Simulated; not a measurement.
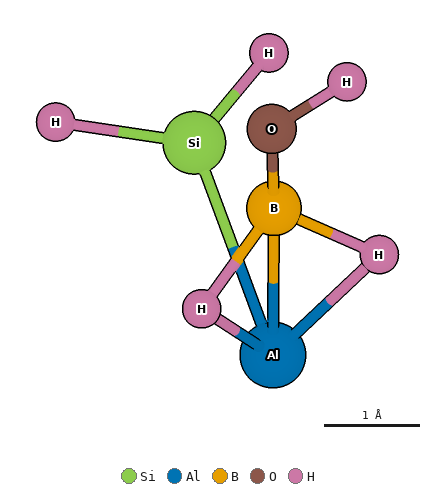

**Figure 1.** The structure (ball-and-stick view, seen at an oblique angle). Sticks mark near contacts. Bond lengths as drawn: Al–B 2.12 Å, Al–H 1.80 to 1.82 Å, Al–Si 2.43 Å, B–H 1.30 to 1.31 Å, B–O 1.34 Å, H–O 0.96 Å and H–Si 1.48 Å.

# Single-point calculation of AlBSiH5O (charge +1)

AlBSiH5O, charge +1, computed with RHF-CCSD(T), frozen core/def2-TZVPP.

The geometry comes from this level: PBE0-D4/def2-TZVP.

The input
```yaml
crystal:
  periodic: [false, false, false]
  atoms:
    - {symbol: Si, position_ang: [0.240599, 0.919005, -0.429426]}
    - {symbol: Al, position_ang: [-1.442675, -0.818395, -0.172546]}
    - {symbol: B, position_ang: [0.328027, -0.791881, 0.983986]}
    - {symbol: O, position_ang: [1.341218, -0.854684, 1.861682]}
    - {symbol: H, position_ang: [-0.854015, -0.598795, 1.510337]}
    - {symbol: H, position_ang: [-0.038355, 2.275005, 0.094521]}
    - {symbol: H, position_ang: [1.156112, 0.935422, -1.593298]}
    - {symbol: H, position_ang: [0.109717, -1.730714, 0.112380]}
    - {symbol: H, position_ang: [2.097313, -1.421394, 1.678360]}
basis:
  gaussian: {orbitals: def2-TZVPP}
total_charge: 1
correlation: {method: ccsd_t}
```

Run on 2 threads of Arm Neoverse V2, 23 GiB of memory available, shared host.

Command:
```bash
dft run in.yaml --threads 2 --pin off --events-out ev --progress --plain --max-ram 4352MiB
```

Output
```
Functional definition: HF
  name "HF"
  cite "Fock, Z. Phys. 61, 126 (1930) doi:10.1007/BF01340294"
  parent pbe
  exchange = exact_x
  correlation = 0
1277 factors; integrals over basis functions are off by at most 1.2e-3 eV
mean field evaluation 1: about -17218.1733 eV, gradient 6.2e1 eV
mean field evaluation 2: about -17218.4364 eV, gradient 6.2e1 eV
mean field evaluation 4: about -17227.1121 eV, gradient 6.0e0 eV
mean field evaluation 8: about -17227.2872 eV, gradient 6.1e-1 eV
mean field evaluation 16: about -17227.2904 eV, gradient 2.6e-6 eV
mean field evaluation 32: about -17227.2900 eV, gradient 3.5e-1 eV
mean field -17227.29040694 eV, -633.0912453783 hartree, gradient 2.6e-6 eV, S^2 0.000000; 1 other end points of the search recorded, 0 dependent functions left out; unrestricted orbitals would lower it
12 core orbitals not correlated: weight in the atoms' cores, before any rotation towards them, 1.000 or more for the frozen orbitals, at most 0.000 for the correlated occupied ones
reference -17227.29040694 eV, -633.0912453783 hartree; 10, 10 occupied and 194, 194 virtual orbitals, 1277 factors
second order -14.76911096 eV of doubles, -0.00000000 eV of singles
cycle   1  -15.24533170 eV  change   -4.8e-1 eV  update   1.1e-1
cycle   2  -15.68070575 eV  change   -4.4e-1 eV  update   4.0e-2
cycle   3  -15.81380552 eV  change   -1.3e-1 eV  update   2.7e-2
cycle   4  -15.81116469 eV  change    2.6e-3 eV  update   8.8e-3
cycle   5  -15.80187041 eV  change    9.3e-3 eV  update   5.1e-3
cycle   6  -15.80314457 eV  change   -1.3e-3 eV  update   2.1e-3
cycle   7  -15.80326633 eV  change   -1.2e-4 eV  update   9.8e-4
cycle   8  -15.80295745 eV  change    3.1e-4 eV  update   4.1e-4
cycle   9  -15.80316941 eV  change   -2.1e-4 eV  update   1.9e-4
cycle  10  -15.80318883 eV  change   -1.9e-5 eV  update   8.4e-5
cycle  11  -15.80312605 eV  change    6.3e-5 eV  update   4.1e-5
cycle  12  -15.80314456 eV  change   -1.9e-5 eV  update   1.9e-5
cycle  13  -15.80315196 eV  change   -7.4e-6 eV  update   8.6e-6
```

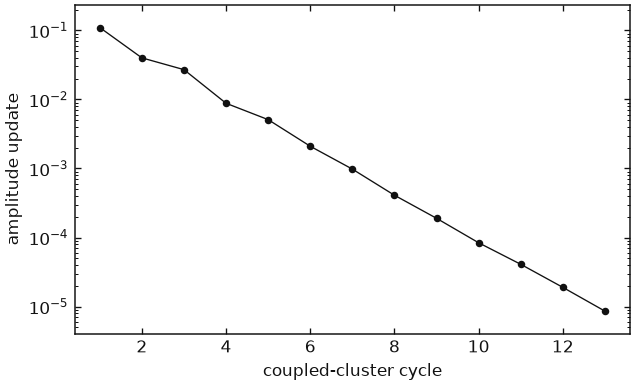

**Figure 2.** Convergence of the coupled-cluster equations: amplitude update against the coupled-cluster cycle. The residual falls at every step.

```
perturbative correction -0.71549857 eV, -0.0262940875 hartree
Total energy: -17243.80905747 eV, -633.6982945886 hartree
```

Key numbers

```json
{"quantity": "outcome", "value": "converged"}
{"quantity": "total energy", "value": "−17243.8091 eV"}
{"quantity": "mean-field energy", "value": "−17227.2904 eV"}
{"quantity": "CCSD correlation", "value": "−15.8032 eV"}
{"quantity": "(T) correction", "value": "−0.7155 eV"}
{"quantity": "T1 diagnostic", "value": "0.019"}
{"quantity": "SCF solution under orbital rotations", "value": "stable within restricted orbitals"}
{"quantity": "wall time", "value": "66 s (CPU time 2.2 min)"}
{"quantity": "peak memory", "value": "2.9 GiB"}
```
